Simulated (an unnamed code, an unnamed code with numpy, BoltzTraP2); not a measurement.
# Band extrema and thermoelectric coefficients of AlGaN2, part 2 of 3

Aim: where do the bands of AlGaN2 have their extrema, how heavy are electrons and holes, and what Seebeck coefficient follows?

unnamed code; DFT LDA, scalar-relativistic, plane waves, PAW.

So far, gap on the ground-state mesh (eV): step 2 (a first look on a coarse mesh) 2.86; step 3 (relaxing cell and atoms, k-mesh 8×8×6, smearing width 0.02 eV) 3.05. The relaxed cell has a = 3.115, c = 4.384 Å (conventional setting).

### Step 5. Band mesh and path

A mesh of 18×18×14 points at fixed density shows where the extrema lie and feeds the interpolation.

Input file input.yaml:

```yaml
crystal:
  lattice:
    - [3.1152864404, 0.0, 0.0]
    - [0.0, 3.1152864404, 0.0]
    - [0.0, 0.0, 4.3843303939]
  atoms:
    - { symbol: Al, position: [0.5, 0.5, 0.5] }
    - { symbol: Ga, position: [0.0, 0.0, 0.0] }
    - { symbol: "N", position: [0.5, 0.0, 0.740051333] }
    - { symbol: "N", position: [0.0, 0.5, 0.259948667] }
kpoints:
  mp_grid: { grid: [8, 8, 6] }
  band_path:
    path:
      - [[0.0, 0.0, 0.0], [0.0, 0.5, 0.0], [0.5, 0.5, 0.0], [0.0, 0.0, 0.0], [0.0, 0.0, 0.5], [0.0, 0.5, 0.5], [0.5, 0.5, 0.5], [0.0, 0.0, 0.5]]
      - [[0.0, 0.5, 0.0], [0.0, 0.5, 0.5]]
      - [[0.5, 0.5, 0.0], [0.5, 0.5, 0.5]]
    npoints: 8
hamiltonian:
  xc: lda
scf:
  occupations: { method: gaussian, width: 0.01 }
  n_extra_bands: 10
output:
  eigenvalues: true
  boltztrap: { nscf_kmesh: [18, 18, 14] }
checkpoint:
  read: start.run
  write: ck
  compress: false
  write_wavefunctions: false
  write_every: 100000
```

On the command line:

```console
> dft run input.yaml --threads 2 --pin off --max-ram 5120MiB --backend cpu --events-out ev --progress --plain --runs-dir out
```

Numbers of over 12 decimals in the logs are rounded to 6 here.

Log:

```text
[...]
Crystal: 4 atoms, lattice volume = 42.550 Å³
Basis set: ecut = 420 eV, 847 PW (Γ)
Bands: 23, of which v1, the nominal top of the filled ones, is band 13 counted from 1 (12 counted from 0)
Symmetry: 8 space group operations
[...]
k-points: 60 of 384 (time reversal used)
[...]
SCF iter   1: F=—  HF=-4971.891800 eV  |F-HF|=—  |Δ(HF+E_count)|=         —  Δρ=1.13e-7  dr2=3.46e-12  ethr=3.91e-8  ⟨swp⟩=3.0  Hψ=10433  notcnv=0
eigensolver tolerance schedule: the retry pair's looser diagonalisation over-reported the residual by 2939251.86 of it (diagonalisation noise at an unbounded share of the residual, at the tolerance the schedule requests for it); recorded, not acted on — ethr = c·dr2/N_el stays at c = 1.0e-1
[...]
SCF iter   6: F=-4971.891800 eV  HF=-4971.891800 eV  |F-HF|=0.00e0  |Δ(HF+E_count)|=    0.00e0  Δρ=9.40e-10  dr2=1.93e-16  ethr=1.00e-12  ⟨swp⟩=1.0  Hψ=3000  notcnv=0
SCF 1 converged in 6 iterations: F = -4971.891800 eV  dr2 = 1.93e-16
[...]
NSCF: frozen V_eff on 75 k-points
[...]
SCF converged after 6 iterations
Free energy (F): -4971.891800 eV
[...]
Internal energy: -4971.891800 eV  (E = F + TS)
E sigma→0 (E₀):  -4971.891800 eV
Fermi energy:    9.945034 eV
[...]
--- Band table (eV; the first three rows and the last of 60) ---
  k-point 0: bands = [... 9 lower, 6.0135, 8.1942, 8.4176, 8.4176, 11.4724, 11.9226, 15.9999, 19.7157, ... 6 higher]
  k-point 1: bands = [... 9 lower, 6.1392, 7.6324, 8.2320, 8.2320, 11.9296, 12.4306, 16.1529, 19.2114, ... 6 higher]
  k-point 2: bands = [... 9 lower, 6.4813, 6.5822, 7.7723, 7.7723, 12.9298, 13.4255, 16.4845, 18.0718, ... 6 higher]
  k-point 59: bands = [... 9 lower, 4.3024, 5.0705, 5.0752, 5.0752, 14.5846, 14.5846, 17.4372, 19.3172, ... 6 higher]
```

Elapsed: 14 s, on 2 threads of Arm Neoverse V2, shared host; peak memory 0.43 GiB.

Electronic bands along the path, in eV, zero at the Fermi level of the run; v1 is the highest filled band, c1 the lowest empty one:

```csv
point,v4,v3,v2,v1,c1,c2,c3
Γ,-3.93,-1.75,-1.53,-1.53,1.53,1.98,6.05
X,-4.56,-4.47,-2.53,-2.25,5.66,5.73,6.49
M,-3.90,-3.87,-3.87,-3.84,1.73,1.73,4.83
Γ,-3.93,-1.75,-1.53,-1.53,1.53,1.98,6.05
Z,-3.14,-3.14,-2.55,-2.55,3.78,3.92,6.50
R,-2.50,-2.42,-2.15,-2.12,3.79,5.16,7.67
A,-5.64,-4.88,-4.87,-4.87,4.64,4.64,7.49
Z,-3.14,-3.14,-2.55,-2.55,3.78,3.92,6.50
jump to X,-4.56,-4.47,-2.53,-2.25,5.66,5.73,6.49
R,-2.50,-2.42,-2.15,-2.12,3.79,5.16,7.67
jump to M,-3.90,-3.87,-3.87,-3.84,1.73,1.73,4.83
A,-5.64,-4.88,-4.87,-4.87,4.64,4.64,7.49
```

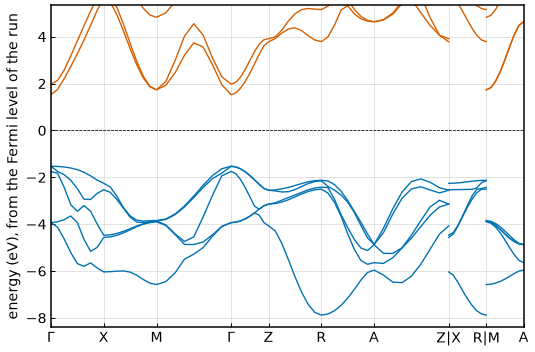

Electronic bands along the path; lines of filled and empty bands in two colours.

The path shows a direct gap of 3.05 eV (valence top at Γ, conduction bottom at Γ).

### Step 6. Curvature at the band edges

The curvature is taken from levels at small steps around each extremum, in 13 directions and at two step lengths.

input.yaml, the sections that differ from step 5:

```yaml
kpoints:
  mp_grid: { grid: [8, 8, 6] }
output:
  eigenvalues: true
  eigenstates:
    kpoints:
      - [0.0, 0.0, 0.0]
      - [0.003966506, 0.0, 0.0]
      - [0.0, 0.003966506, 0.0]
      - [0.0, 0.0, 0.005582303]
      - [0.002804743, 0.002804743, 0.0]
      - [0.002804743, -0.002804743, 0.0]
      - [0.002804743, 0.0, 0.003947284]
      - [0.002804743, 0.0, -0.003947284]
      [... 204 more points cut here ...]
# crystal, hamiltonian, scf, checkpoint: as in step 5
```

Log:

```text
[...]
Crystal: 4 atoms, lattice volume = 42.550 Å³
Basis set: ecut = 420 eV, 847 PW (Γ)
Bands: 23, of which v1, the nominal top of the filled ones, is band 13 counted from 1 (12 counted from 0)
Symmetry: 8 space group operations
[...]
k-points: 60 of 384 (time reversal used)
[...]
SCF iter   6: F=-4971.891800 eV  HF=-4971.891800 eV  |F-HF|=0.00e0  |Δ(HF+E_count)|=    0.00e0  Δρ=9.40e-10  dr2=1.93e-16  ethr=1.00e-12  ⟨swp⟩=1.0  Hψ=3000  notcnv=0
SCF 1 converged in 6 iterations: F = -4971.891800 eV  dr2 = 1.93e-16
[...]
SCF converged after 6 iterations
Free energy (F): -4971.891800 eV
[...]
Internal energy: -4971.891800 eV  (E = F + TS)
E sigma→0 (E₀):  -4971.891800 eV
Fermi energy:    9.945034 eV
[...]
--- Band table (eV; the first three rows and the last of 60) ---
  k-point 0: bands = [... 9 lower, 6.0135, 8.1942, 8.4176, 8.4176, 11.4724, 11.9226, 15.9999, 19.7157, ... 6 higher]
  k-point 1: bands = [... 9 lower, 6.1392, 7.6324, 8.2320, 8.2320, 11.9296, 12.4306, 16.1529, 19.2114, ... 6 higher]
  k-point 2: bands = [... 9 lower, 6.4813, 6.5822, 7.7723, 7.7723, 12.9298, 13.4255, 16.4845, 18.0718, ... 6 higher]
  k-point 59: bands = [... 9 lower, 4.3024, 5.0705, 5.0752, 5.0752, 14.5846, 14.5846, 17.4372, 19.3172, ... 6 higher]
```

Wall time 8.3 s (2 threads); peak memory 0.35 GiB.

This step gave:

```
gap                             : 3.055 eV
least direct gap at the extrema : 3.055 eV
```

Principal masses from central differences at 0.008 and 0.03 1/Å; none where several bands meet, where no mass tensor could be fitted or where the gap at the point is too small for a parabola. Band extrema:

```csv
band,point,k1,k2,k3,valleys in the zone,degeneracy,E - E_VBM (eV),direct gap there (eV),m1 (m_e),m2 (m_e),m3 (m_e),DOS mass of one valley (m_e),conductivity mass (m_e),non-parabolicity (1/eV)
conduction,Γ,0,0,0,1,1,3.055,3.055,0.246,0.246,0.391,0.287,0.28,-
conduction,M,-0.5,-0.5,0,1,2,3.261,5.577,-,-,-,-,-,-
valence,Γ,0,0,0,1,2,0,3.055,-,-,-,-,-,-
valence,R,0,-0.5,-0.5,2,1,-0.5972,5.917,-,-,-,-,-,-
```

Cartesian directions of the cell. Directional masses, by row:

```csv
band,point,branch from the edge,offset from the edge (eV),m along 100 (m_e),m along 010 (m_e),m along 001 (m_e),m along 110 (m_e),m along 101 (m_e),m along 011 (m_e),m along 111 (m_e)
conduction,Γ,1,0,0.246,0.246,0.391,0.246,0.302,0.302,0.28
conduction,M,1,0,0.466,0.466,0.331,0.617,0.383,0.383,0.486
conduction,M,2,0,0.411,0.411,0.331,0.332,0.359,0.359,0.326
valence,Γ,1,0,9.27,9.27,1.1,1.14,1.93,1.93,1.12
valence,Γ,2,0,0.215,0.215,1.1,0.259,0.362,0.362,0.348
valence,R,1,0,-,3.34,5.94,-,-,4.33,-
valence,R,2,0.0212,0.13,1.86,0.38,0.239,0.192,0.643,0.273
```

Band alignment, in eV, zero at the valence-band maximum:

```csv
,energy (eV)
conduction Γ,3.06
conduction M,3.26
conduction M,3.26
valence Γ,0.00
valence Γ,0.00
valence R,-0.60
valence R,-0.62
```

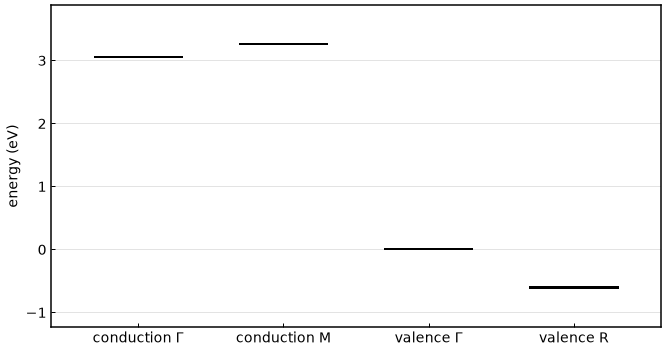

Band alignment.

The refined gap is 3.055 eV, within a few meV of the value on the ground-state mesh.

### Step 7. Boltzmann transport at constant relaxation time

The bands are interpolated by star functions and summed on a fine mesh. With rigid bands and one relaxation time τ, the Seebeck coefficient is free of τ and the conductivities scale with it.

This step: DFT LDA, scalar-relativistic, plane waves, PAW (unnamed code with numpy post-processing).

Numbers from this step:

```yaml
hole_density_of_states_mass_at_300_k: 2.59 m_e, all valleys
electron_density_of_states_mass_at_300_k: 0.291 m_e, all valleys; rough where light
gap_used: 3.055 eV
```

Rigid bands, constant relaxation time; rows that the mesh does not resolve are left out; y agrees with x. Transport, by row, the first 40 of 47 rows:

```csv
T (K),"doping (cm^-3, + holes)",mu - E_VBM (eV),S x (uV/K),S z (uV/K),sigma/tau x (1/(Ω m s)),sigma/tau z (1/(Ω m s)),kappa_e/tau x (W/(m K s)),kappa_e/tau z (W/(m K s)),S² sigma/tau x (W/(m K² s)),S² sigma/tau z (W/(m K² s)),"R_H, B along z (cm³/C)",Lorenz number (1e-8 V²/K²),conductivity mass (m_e),minority/majority carriers,mean S with tau ~ 1/DOS (uV/K)
300,-1.00e21,3.621,-27.2,-29.3,6.64e19,6.60e19,4.83e14,4.79e14,4.92e10,5.68e10,-0.00616,2.42,0.425,1.60e-62,-12.1
300,-3.00e20,3.399,-45.7,-54,2.30e19,2.03e19,1.66e14,1.44e14,4.81e10,5.91e10,-0.0211,2.4,0.383,2.80e-58,-21.8
300,-1.00e20,3.276,-64.5,-80.8,9.06e18,6.37e18,6.92e13,5.14e13,3.77e10,4.16e10,-0.0631,2.58,0.345,9.60e-56,5.4
300,-3.00e19,3.165,-91.4,-94.9,3.07e18,1.93e18,2.12e13,1.42e13,2.57e10,1.74e10,-0.208,2.33,0.314,2.30e-53,-49.6
300,-3.00e18,3.054,-245.1,-246.1,3.26e17,2.03e17,1.90e12,1.21e12,1.96e10,1.23e10,-2.08,1.96,0.297,1.70e-50,-197.7
300,-1.00e18,3.022,-335.5,-336.6,1.09e17,6.80e16,6.24e11,3.95e11,1.23e10,7.70e9,-6.24,1.91,0.295,1.80e-49,-286.5
300,-1.00e17,2.96,-531.9,-533.1,1.10e16,6.82e15,6.19e10,3.91e10,3.10e9,1.94e9,-62.3,1.89,0.294,2.00e-47,-482.1
300,1.00e17,0.1798,822.4,822,2.79e15,2.24e15,1.71e10,1.55e10,1.88e9,1.52e9,51.2,2.12,1.08,2.00e-47,750.9
300,1.00e18,0.1202,624,623.7,2.79e16,2.24e16,1.71e11,1.55e11,1.09e10,8.72e9,5.12,2.12,1.08,2.00e-49,552.5
300,3.00e18,0.0916,529.5,529.4,8.36e16,6.72e16,5.14e11,4.65e11,2.34e10,1.88e10,1.7,2.12,1.08,2.20e-50,458
300,1.00e19,0.0599,426.4,426.7,2.79e17,2.24e17,1.72e12,1.55e12,5.07e10,4.07e10,0.508,2.13,1.08,1.90e-51,355
300,3.00e19,0.0298,333.4,335,8.37e17,6.69e17,5.21e12,4.68e12,9.31e10,7.51e10,0.167,2.15,1.08,2.00e-52,262.2
300,1.00e20,-0.0069,236.1,241.3,2.78e18,2.20e18,1.78e13,1.57e13,1.55e11,1.28e11,0.0479,2.2,1.09,1.40e-53,165.1
300,3.00e20,-0.049,160.2,170.3,8.08e18,6.47e18,5.40e13,4.67e13,2.07e11,1.88e11,0.015,2.28,1.12,9.50e-55,89.6
300,1.00e21,-0.1135,100.4,110.8,2.45e19,2.12e19,1.65e14,1.46e14,2.46e11,2.60e11,0.00415,2.27,1.21,2.40e-56,51.9
600,-1.00e21,3.613,-53.5,-56.9,6.60e19,6.56e19,9.39e14,9.25e14,1.89e11,2.12e11,-0.00617,2.36,0.428,1.60e-31,-23.4
600,-3.00e20,3.385,-88.1,-101.4,2.27e19,2.01e19,3.23e14,2.82e14,1.76e11,2.07e11,-0.0211,2.36,0.387,4.40e-29,-31.4
600,-1.00e20,3.25,-124.4,-147.3,8.66e18,6.51e18,1.30e14,1.04e14,1.34e11,1.41e11,-0.0637,2.54,0.355,1.80e-27,-32.6
600,-3.00e19,3.135,-179,-198.1,2.87e18,1.94e18,4.20e13,3.30e13,9.21e10,7.61e10,-0.211,2.54,0.33,5.60e-26,-97.9
600,-1.00e19,3.057,-254.6,-270,9.93e17,6.52e17,1.38e13,1.07e13,6.44e10,4.75e10,-0.631,2.42,0.32,7.70e-25,-179.1
600,-3.00e18,2.985,-351.1,-365,3.02e17,1.97e17,4.09e12,3.15e12,3.72e10,2.62e10,-2.1,2.36,0.317,1.00e-23,-277.2
600,-1.00e18,2.926,-443.7,-457.2,1.01e17,6.56e16,1.36e12,1.04e12,1.99e10,1.37e10,-6.31,2.34,0.316,9.60e-23,-370.2
600,-1.00e17,2.806,-641.1,-654.5,1.01e16,6.57e15,1.35e11,1.04e11,4.16e9,2.81e9,-63,2.33,0.315,9.80e-21,-567.8
600,1.00e17,0.4239,938.7,949.9,2.52e15,2.15e15,3.13e10,2.78e10,2.22e9,1.94e9,43.5,2.1,1.18,9.90e-21,857
600,1.00e18,0.3048,740.3,751.5,2.52e16,2.15e16,3.13e11,2.78e11,1.38e10,1.21e10,4.35,2.1,1.18,9.90e-23,658.6
600,3.00e18,0.2479,645.7,656.9,7.55e16,6.45e16,9.39e11,8.34e11,3.15e10,2.78e10,1.45,2.1,1.18,1.10e-23,564
600,1.00e19,0.1853,542.2,553.5,2.52e17,2.15e17,3.13e12,2.78e12,7.40e10,6.58e10,0.434,2.1,1.18,9.80e-25,460.7
600,3.00e19,0.1277,448.3,459.6,7.54e17,6.44e17,9.38e12,8.32e12,1.51e11,1.36e11,0.144,2.1,1.18,1.10e-25,367.1
600,1.00e20,0.0627,347.1,358.5,2.50e18,2.14e18,3.11e13,2.75e13,3.01e11,2.75e11,0.0428,2.1,1.18,9.10e-27,267.2
600,3.00e20,-0.0016,259.2,270.5,7.37e18,6.40e18,9.24e13,8.13e13,4.95e11,4.68e11,0.0139,2.1,1.2,8.80e-28,183.3
600,1.00e21,-0.0866,173.5,182.6,2.35e19,2.12e19,2.99e14,2.62e14,7.07e11,7.06e11,0.00388,2.1,1.24,5.10e-29,112.5
900,-1.00e21,3.601,-78,-82.7,6.53e19,6.49e19,1.35e15,1.33e15,3.98e11,4.44e11,-0.00619,2.29,0.432,5.30e-21,-34.9
900,-3.00e20,3.362,-126,-141.1,2.22e19,2.00e19,4.67e14,4.12e14,3.52e11,3.98e11,-0.0211,2.32,0.394,3.80e-19,-47.1
900,-1.00e20,3.212,-178.1,-202.5,8.21e18,6.57e18,1.80e14,1.50e14,2.60e11,2.69e11,-0.0641,2.47,0.368,8.00e-18,-73.7
900,-3.00e19,3.083,-251.7,-278.2,2.64e18,1.96e18,5.88e13,4.85e13,1.68e11,1.52e11,-0.214,2.55,0.35,1.40e-16,-148.3
900,-1.00e19,2.984,-334.7,-360.8,9.05e17,6.54e17,2.00e13,1.65e13,1.01e11,8.51e10,-0.641,2.55,0.343,1.50e-15,-233.9
900,-3.00e18,2.886,-434,-459.8,2.74e17,1.96e17,6.03e12,4.98e12,5.17e10,4.15e10,-2.13,2.54,0.34,1.80e-14,-334.3
900,-1.00e18,2.799,-527.3,-553,9.17e16,6.54e16,2.01e12,1.66e12,2.55e10,2.00e10,-6.4,2.54,0.34,1.60e-13,-428
900,-1.00e17,2.62,-725.1,-750.8,9.19e15,6.54e15,2.02e11,1.66e11,4.83e9,3.69e9,-64,2.54,0.339,1.70e-11,-625.9
900,1.00e17,0.6946,1006,1012,2.36e15,2.10e15,4.28e10,3.56e10,2.38e9,2.15e9,39.7,1.97,1.24,1.70e-11,928.2
```

Mean of the diagonal. The Seebeck coefficient by p-type doping:

```csv
p-type doping (cm^-3),300 K (μV/K),600 K (μV/K),900 K (μV/K)
1.0e17,822,942,1008
1.0e18,624,744,809
3.0e18,530,649,715
1.0e19,426,546,611
3.0e19,334,452,517
1.0e20,238,351,414
3.0e20,164,263,322
1.0e21,104,176,227
```

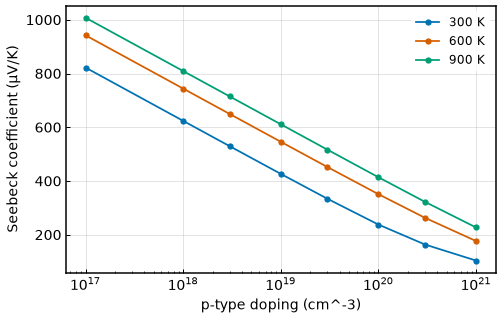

Seebeck coefficient against p-type doping.

The density of states has structure finer than the step of the table below, so its rows give means over 0.5 eV, whole bins alone (the curve runs from -1.5 to 4.54 eV). Peaks (eV: height): -0.62: 3.27.

The density of states by energy, zero at the valence-band maximum; means over each step:

```csv
energy (eV),density of states (states/eV/cell)
-1.0,2.69
-0.5,2.10
0.0,0.344
0.5,0
1.0,0
1.5,0
2.0,0
2.5,0
3.0,0.00611
3.5,0.131
4.0,0.323
```

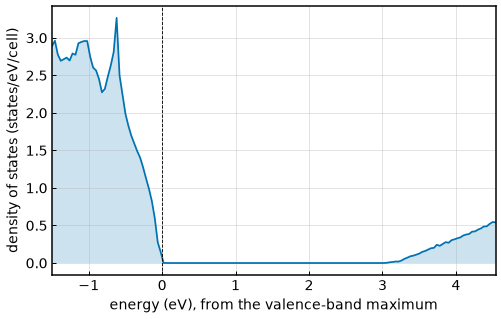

Density of states against energy.

Settings: bands on 18×18×14 points, 2723 star functions (5 a point), sums on 105×105×72; no shift of the gap.

The thermal density-of-states mass of electrons, 0.29 mₑ, agrees with 0.29 mₑ from the curvature and the valley count.

(Part 2 of 3 ends here.)

[Launcher and loader lines and one remark on files are left out of these logs.]

[Logs are printed without paths, hosts, clocks, repeated set-up lines and the standing remarks that a program may print on its own settings, such as how far it seeks lower states.]

[Hosts, paths, dates, database ids (printed as entryN), source tags and the programs' standing remarks are cut or masked in the printed files.]
